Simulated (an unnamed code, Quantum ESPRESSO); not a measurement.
# NaYS2: band edges in two programs

Wanted: the same band-edge quantities of NaYS2 from two programs at one cell.

Program: Quantum ESPRESSO 7.5 and the unnamed code. Level of theory: DFT LDA, scalar-relativistic, plane waves, PseudoDojo norm-conserving pseudopotentials. Results are calculated unless marked as measured.

**1. Starting point**

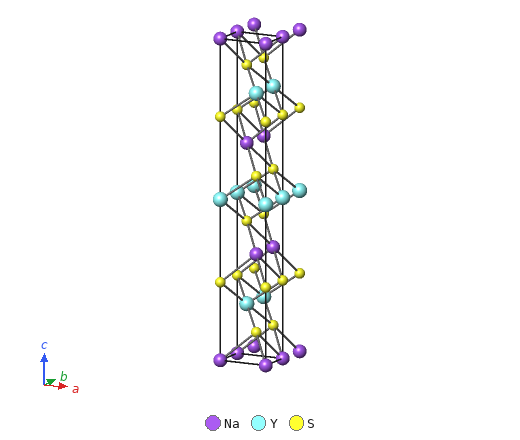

The starting structure, seen slightly off an axis (sodium purple, yttrium teal, sulfur yellow). 1×2×1 cells are drawn. This picture shows the conventional cell, with its axes. Bonds to atoms that aren't drawn are left out. Some periodic images of atoms are drawn too.

**2. Ground state, Quantum ESPRESSO**

The self-consistent density of the unstrained cell, on which its band runs build.

File scf.in:

```
 &control
    calculation='scf',
    prefix='x',
    outdir='./tmp',
    pseudo_dir='./pseudo',
    tprnfor=.true.,
    tstress=.true.,
 /
 &system
    ibrav=0,
    nat=4,
    ntyp=3,
    ecutwfc=88.0,
    occupations='fixed',
    nbnd=18,
 /
 &electrons
    conv_thr=1.0d-12,
    mixing_beta=0.7,
    electron_maxstep=100,
 /
ATOMIC_SPECIES
 Na     22.9898  Na.upf
 Y      88.9058  Y.upf
 S      32.0600  S.upf
CELL_PARAMETERS angstrom
     1.980199998    1.143269002    6.622333000
    -1.980199998    1.143269002    6.622333000
     0.000000000   -2.286538004    6.622333000
ATOMIC_POSITIONS crystal
 Na     0.000000000   0.000000000   0.000000000
 Y      0.500000000   0.500000000   0.500000000
 S      0.242600000   0.242600000   0.242600000
 S      0.757400000   0.757400000   0.757400000
K_POINTS automatic
 9 9 9 0 0 0
```

Started as:

```sh
$ OMP_NUM_THREADS=1 mpirun -n 4 pw.x -nk 4 -in scf.in > scf.out
```

Log:

```text
Program PWSCF v.7.5

     This program is part of the open-source Quantum ESPRESSO suite
     for quantum simulation of materials; please cite
         "P. Giannozzi et al., J. Phys.:Condens. Matter 21 395502 (2009);
         "P. Giannozzi et al., J. Phys.:Condens. Matter 29 465901 (2017);
         "P. Giannozzi et al., J. Chem. Phys. 152 154105 (2020);
     in publications or presentations arising from this work. More details at

     Message from routine setup:
     using ibrav=0 with symmetry is DISCOURAGED, use correct ibrav instead

     G-vector sticks info
     --------------------
     sticks:   dense  smooth     PW     G-vecs:    dense   smooth      PW
     Sum        2665    2665    797                67803    67803   11039

     Using Slab Decomposition

     bravais-lattice index     =            0
     lattice parameter (alat)  =      13.2394  a.u.
     unit-cell volume          =     607.0387 (a.u.)^3
     number of atoms/cell      =            4
     number of atomic types    =            3
     number of electrons       =        32.00
     number of Kohn-Sham states=           18
     kinetic-energy cutoff     =      88.0000  Ry
     charge density cutoff     =     352.0000  Ry
     scf convergence threshold =      1.0E-12
     mixing beta               =       0.7000
     number of iterations used =            8  plain     mixing
     Exchange-correlation= SLA  PW   NOGX NOGC
                           (   1   4   0   0   0   0   0)

     celldm(1)=  13.239356  celldm(2)=   0.000000  celldm(3)=   0.000000
     celldm(4)=   0.000000  celldm(5)=   0.000000  celldm(6)=   0.000000

     crystal axes: (cart. coord. in units of alat)
               a(1) = (   0.282645   0.163185   0.945242 )
               a(2) = (  -0.282645   0.163185   0.945242 )
               a(3) = (   0.000000  -0.326370   0.945242 )

     reciprocal axes: (cart. coord. in units 2 pi/alat)
               b(1) = (  1.769004  1.021335  0.352643 )
               b(2) = ( -1.769004  1.021335  0.352643 )
               b(3) = (  0.000000 -2.042670  0.352643 )

     PseudoPot. # 1 for Na read from file:
     ./pseudo/Na.upf
     Pseudo is Norm-conserving, Zval =  9.0
     Using radial grid of 1968 points,  4 beta functions with:
                l(1) =   0
                l(2) =   0
                l(3) =   1
                l(4) =   1

     PseudoPot. # 2 for Y  read from file:
     ./pseudo/Y.upf
     Pseudo is Norm-conserving + core correction, Zval = 11.0
     Using radial grid of 1724 points,  6 beta functions with:
                l(1) =   0
                l(2) =   0
                l(3) =   1
                l(4) =   1
                l(5) =   2
                l(6) =   2

     PseudoPot. # 3 for S  read from file:
     ./pseudo/S.upf
     Pseudo is Norm-conserving + core correction, Zval =  6.0
     Using radial grid of 1132 points,  6 beta functions with:
                l(1) =   0
                l(2) =   0
                l(3) =   1
                l(4) =   1
                l(5) =   2
                l(6) =   2

     atomic species   valence    mass     pseudopotential
     Na                9.00    22.98980     Na( 1.00)
     Y                11.00    88.90580     Y ( 1.00)
     S                 6.00    32.06000     S ( 1.00)

     12 Sym. Ops., with inversion, found

   Cartesian axes

     site n.     atom                  positions (alat units)
         1        Na     tau(   1) = (   0.0000000   0.0000000   0.0000000  )
         2        Y      tau(   2) = (   0.0000000   0.0000000   1.4178631  )
         3        S      tau(   3) = (   0.0000000  -0.0000000   0.6879472  )
         4        S      tau(   4) = (  -0.0000000  -0.0000000   2.1477790  )

     number of k points=    85
                       cart. coord. in units 2pi/alat
        k(    1) = (   0.0000000   0.0000000   0.0000000), wk =   0.0027435
        k(    2) = (   0.0000000  -0.2269634   0.0391826), wk =   0.0164609
        k(    3) = (   0.0000000  -0.4539268   0.0783652), wk =   0.0164609
        k(    4) = (   0.0000000  -0.6808901   0.1175478), wk =   0.0164609
        k(    5) = (   0.0000000  -0.9078535   0.1567304), wk =   0.0164609
        k(    6) = (  -0.1965561  -0.1134817   0.0783652), wk =   0.0164609
        k(    7) = (  -0.1965561  -0.3404451   0.1175478), wk =   0.0329218
        k(    8) = (  -0.1965561  -0.5674085   0.1567304), wk =   0.0329218
        k(    9) = (  -0.1965561  -0.7943718   0.1959130), wk =   0.0329218
        k(   10) = (  -0.1965561   1.0213352  -0.1175478), wk =   0.0329218
        k(   11) = (  -0.1965561   0.7943718  -0.0783652), wk =   0.0329218
        k(   12) = (  -0.1965561   0.5674085  -0.0391826), wk =   0.0329218
        k(   13) = (  -0.1965561   0.3404451  -0.0000000), wk =   0.0164609
        k(   14) = (  -0.3931121  -0.2269634   0.1567304), wk =   0.0164609
        k(   15) = (  -0.3931121  -0.4539268   0.1959130), wk =   0.0329218
        k(   16) = (  -0.3931121  -0.6808901   0.2350956), wk =   0.0329218
[...]
k(   78) = (   0.0000000   1.5887437   0.0783652), wk =   0.0164609
        k(   79) = (   0.0000000   1.3617803   0.1175478), wk =   0.0164609
        k(   80) = (  -0.1965561  -0.1134817   0.4310086), wk =   0.0164609
        k(   81) = (  -0.1965561   1.7022254   0.1175478), wk =   0.0329218
        k(   82) = (  -0.1965561   1.4752620   0.1567304), wk =   0.0329218
        k(   83) = (   1.3758924   0.7943718  -0.1959130), wk =   0.0164609
        k(   84) = (  -0.0000000   0.0000000   0.4701912), wk =   0.0054870
        k(   85) = (  -0.0000000   1.8157070   0.1567304), wk =   0.0164609

     Dense  grid:    67803 G-vectors     FFT dimensions: (  80,  80,  80)

     Initial potential from superposition of free atoms

     starting charge      31.9906, renormalised to      32.0000
     Starting wfcs are   23 randomized atomic wfcs

     per-process dynamical memory:   131.4 Mb

     Self-consistent Calculation

     iteration #  1     ecut=    88.00 Ry     beta= 0.70
     Davidson diagonalization with overlap
     ethr =  1.00E-02,  avg # of iterations =  2.4

     Threshold (ethr) on eigenvalues was too large:
     Diagonalizing with lowered threshold

     Davidson diagonalization with overlap
     ethr =  7.02E-04,  avg # of iterations =  2.1

     total energy              =    -217.65937871 Ry
     estimated scf accuracy    <       0.21323413 Ry

     iteration #  2     ecut=    88.00 Ry     beta= 0.70
     Davidson diagonalization with overlap
     ethr =  6.66E-04,  avg # of iterations =  3.8

     total energy              =    -217.71301082 Ry
[...]
8.4760   9.6249

          k =-0.3931-0.4539 0.1959 (  8467 PWs)   bands (ev):

[...]
8.6295   9.2433

          k =-0.3931-0.6809 0.2351 (  8463 PWs)   bands (ev):

[...]
9.0039   9.1252

          k =-0.3931 1.1348-0.0784 (  8467 PWs)   bands (ev):

[...]
k =-0.3931 0.9079-0.0392 (  8468 PWs)   bands (ev):

[...]
k =-0.3931 0.6809 0.0000 (  8467 PWs)   bands (ev):

[...]
k =-0.5897-0.3404 0.2351 (  8459 PWs)   bands (ev):

[...]
k =-0.5897-0.5674 0.2743 (  8468 PWs)   bands (ev):

[...]
k =-0.5897 1.2483-0.0392 (  8476 PWs)   bands (ev):

[...]
k =-0.5897 1.0213-0.0000 (  8467 PWs)   bands (ev):

[...]
k =-0.7862-0.4539 0.3135 (  8469 PWs)   bands (ev):

[...]
k =-0.7862 1.3618 0.0000 (  8470 PWs)   bands (ev):

[...]
k =-0.0000 0.0000 0.1175 (  8455 PWs)   bands (ev):

[...]
k =-0.0000-0.2270 0.1567 (  8462 PWs)   bands (ev):

[...]
k =-0.0000-0.4539 0.1959 (  8467 PWs)   bands (ev):

[...]
k =-0.0000-0.6809 0.2351 (  8453 PWs)   bands (ev):

[...]
k =-0.0000 1.1348-0.0784 (  8469 PWs)   bands (ev):

[...]
k =-0.0000 0.9079-0.0392 (  8477 PWs)   bands (ev):

[...]
k =-0.0000 0.6809 0.0000 (  8457 PWs)   bands (ev):

[...]
k =-0.0000 0.4539 0.0392 (  8452 PWs)   bands (ev):

[...]
k =-0.1966-0.1135 0.1959 (  8469 PWs)   bands (ev):

[...]
k =-0.1966-0.3404 0.2351 (  8445 PWs)   bands (ev):

[...]
k =-0.1966-0.5674 0.2743 (  8453 PWs)   bands (ev):

[...]
k =-0.1966 1.2483-0.0392 (  8458 PWs)   bands (ev):

[...]
k =-0.1966 1.0213-0.0000 (  8462 PWs)   bands (ev):

[...]
k =-0.1966 0.7944 0.0392 (  8459 PWs)   bands (ev):

[...]
k =-0.1966 0.5674 0.0784 (  8462 PWs)   bands (ev):

[...]
k =-0.3931-0.2270 0.2743 (  8438 PWs)   bands (ev):

[...]
k =-0.3931-0.4539 0.3135 (  8453 PWs)   bands (ev):

[...]
k =-0.3931 1.3618 0.0000 (  8471 PWs)   bands (ev):

[...]
k =-0.3931 1.1348 0.0392 (  8467 PWs)   bands (ev):

[...]
k =-0.3931 0.9079 0.0784 (  8471 PWs)   bands (ev):

[...]
k =-0.3931 0.6809 0.1175 (  8469 PWs)   bands (ev):

[...]
k =-0.5897-0.3404 0.3526 (  8461 PWs)   bands (ev):

[...]
k =-0.5897 1.4753 0.0392 (  8476 PWs)   bands (ev):

[...]
k =-0.5897 1.2483 0.0784 (  8473 PWs)   bands (ev):

[...]
k =-0.5897 1.0213 0.1175 (  8472 PWs)   bands (ev):

[...]
k =-0.5897 0.7944 0.1567 (  8468 PWs)   bands (ev):

[...]
k = 0.9828 0.5674-0.2743 (  8477 PWs)   bands (ev):

[...]
k = 0.9828 0.3404-0.2351 (  8466 PWs)   bands (ev):

[...]
k = 0.9828 0.1135-0.1959 (  8471 PWs)   bands (ev):

[...]
k = 0.7862 0.4539-0.1959 (  8463 PWs)   bands (ev):

[...]
k = 0.7862 0.2270-0.1567 (  8462 PWs)   bands (ev):

[...]
k = 0.5897 0.3404-0.1175 (  8458 PWs)   bands (ev):

[...]
k =-0.0000 0.0000 0.2351 (  8473 PWs)   bands (ev):

[...]
k =-0.0000-0.2270 0.2743 (  8468 PWs)   bands (ev):

[...]
k =-0.0000-0.4539 0.3135 (  8448 PWs)   bands (ev):

[...]
k =-0.1966-0.1135 0.3135 (  8471 PWs)   bands (ev):

[...]
k =-0.1966-0.3404 0.3526 (  8450 PWs)   bands (ev):

[...]
k =-0.1966 1.0213 0.1175 (  8463 PWs)   bands (ev):

[...]
k =-0.3931-0.2270 0.3918 (  8445 PWs)   bands (ev):

[...]
k =-0.3931 1.5887 0.0784 (  8448 PWs)   bands (ev):

[...]
k =-0.3931 1.3618 0.1175 (  8453 PWs)   bands (ev):

[...]
k =-0.3931 1.1348 0.1567 (  8473 PWs)   bands (ev):

[...]
k = 1.1793 0.6809-0.2351 (  8466 PWs)   bands (ev):

[...]
k = 1.1793 0.4539-0.1959 (  8481 PWs)   bands (ev):

[...]
k = 0.9828 0.5674-0.1567 (  8475 PWs)   bands (ev):

[...]
k = 0.0000-0.0000 0.3526 (  8492 PWs)   bands (ev):

[...]
k = 0.0000-0.2270 0.3918 (  8465 PWs)   bands (ev):

[...]
k = 0.0000 1.5887 0.0784 (  8445 PWs)   bands (ev):

[...]
8.2482   9.6846

          k = 0.0000 1.3618 0.1175 (  8463 PWs)   bands (ev):

[...]
7.8625   9.9932

          k =-0.1966-0.1135 0.4310 (  8450 PWs)   bands (ev):

[...]
8.7173   9.1183

          k =-0.1966 1.7022 0.1175 (  8452 PWs)   bands (ev):

[...]
8.7398   8.9333

          k =-0.1966 1.4753 0.1567 (  8457 PWs)   bands (ev):

   -44.3103 -35.7498 -16.8282 -16.8228 -16.8197 -15.8792 -15.8504 -15.7685
    -5.4000  -5.2440   2.7659   3.0883   3.9298   4.1550   4.5475   5.0022
     8.3307   9.2187

          k = 1.3759 0.7944-0.1959 (  8449 PWs)   bands (ev):

   -44.3104 -35.7530 -16.8246 -16.8236 -16.8181 -15.8665 -15.8304 -15.7482
    -5.5549  -5.2614   2.9013   3.1926   4.0455   4.1684   4.9034   4.9469
     8.2636   9.6593

          k =-0.0000 0.0000 0.4702 (  8486 PWs)   bands (ev):

   -44.3107 -35.7590 -16.8255 -16.8162 -16.8162 -15.8919 -15.7271 -15.7271
    -5.8649  -5.2517   2.9387   3.9254   3.9254   3.9738   5.3906   5.3906
     8.8924   8.8927

          k =-0.0000 1.8157 0.1567 (  8457 PWs)   bands (ev):

   -44.3106 -35.7573 -16.8249 -16.8186 -16.8168 -15.8845 -15.7570 -15.7331
    -5.7731  -5.2606   3.0657   3.3288   3.9669   4.5415   4.9174   5.2363
     8.6986   9.1367

     highest occupied, lowest unoccupied level (ev):     5.4975    7.6319

!    total energy              =    -217.73905770 Ry
     estimated scf accuracy    <          5.1E-13 Ry

     The total energy is the sum of the following terms:
     one-electron contribution =     -89.61358478 Ry
     hartree contribution      =      54.61901335 Ry
     xc contribution           =     -42.00968181 Ry
     ewald contribution        =    -140.73480446 Ry

     convergence has been achieved in  13 iterations

     Forces acting on atoms (cartesian axes, Ry/au):

     atom    1 type  1   force =     0.00000000    0.00000000    0.00000000
     atom    2 type  2   force =    -0.00000000    0.00000000    0.00000000
     atom    3 type  3   force =     0.00000000   -0.00000000   -0.00688399
     atom    4 type  3   force =     0.00000000    0.00000000    0.00688399

     Total force =     0.009735     Total SCF correction =     0.000000

     Computing stress (Cartesian axis) and pressure

          total   stress  (Ry/bohr**3)                   (kbar)     P=      -31.36
  -0.00021729   0.00000000   0.00000000          -31.97        0.00        0.00
  -0.00000000  -0.00021729   0.00000000           -0.00      -31.97        0.00
  -0.00000000  -0.00000000  -0.00020503           -0.00       -0.00      -30.16

     Writing all to output data dir ./tmp/x.save/ :
     XML data file, charge density, pseudopotentials, collected wavefunctions

   JOB DONE.
```

Run time: 2.7 min. Hardware: 4 MPI ranks of Arm Neoverse V2, shared host; peak memory 0.18 GiB.

This step gave:

* free energy: -2962.4908 eV
* energy per atom: -740.6227 eV
* volume per atom: 22.49 Å³
* pressure: -3.137 GPa
* gap on the ground-state mesh: 2.134 eV

Force by atom:

| atom | x (eV/Å) | y (eV/Å) | z (eV/Å) | size |
| --- | --- | --- | --- | --- |
| Na1 | 0.000 | 0.000 | 0.000 | 0.000 |
| Y2 | 0.000 | 0.000 | 0.000 | 0.000 |
| S3 | 0.000 | 0.000 | -0.177 | 0.177 |
| S4 | 0.000 | 0.000 | 0.177 | 0.177 |

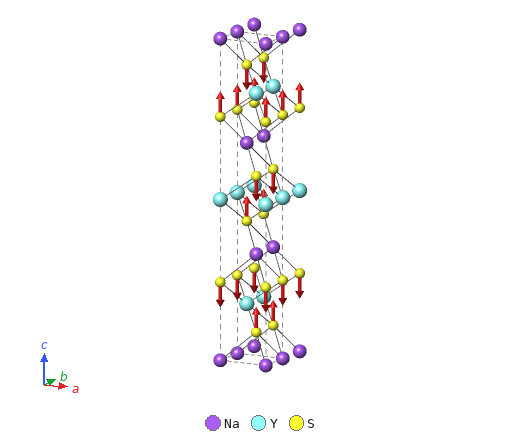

Force as arrows, the longest 0.177 eV/Å. Bonds to atoms that aren't drawn are left out. 1×2×1 conventional cells are drawn. Some periodic images of atoms are drawn too.

[end of part 1 of 3]

[Launcher and loader lines and one remark on files are left out of these logs.]

[Logs are printed without paths, hosts, clocks, repeated set-up lines and the standing remarks that a program may print on its own settings, such as how far it seeks lower states.]

[Hosts, paths, dates, database ids (printed as entryN), source tags and the programs' standing remarks are cut or masked in the printed files.]
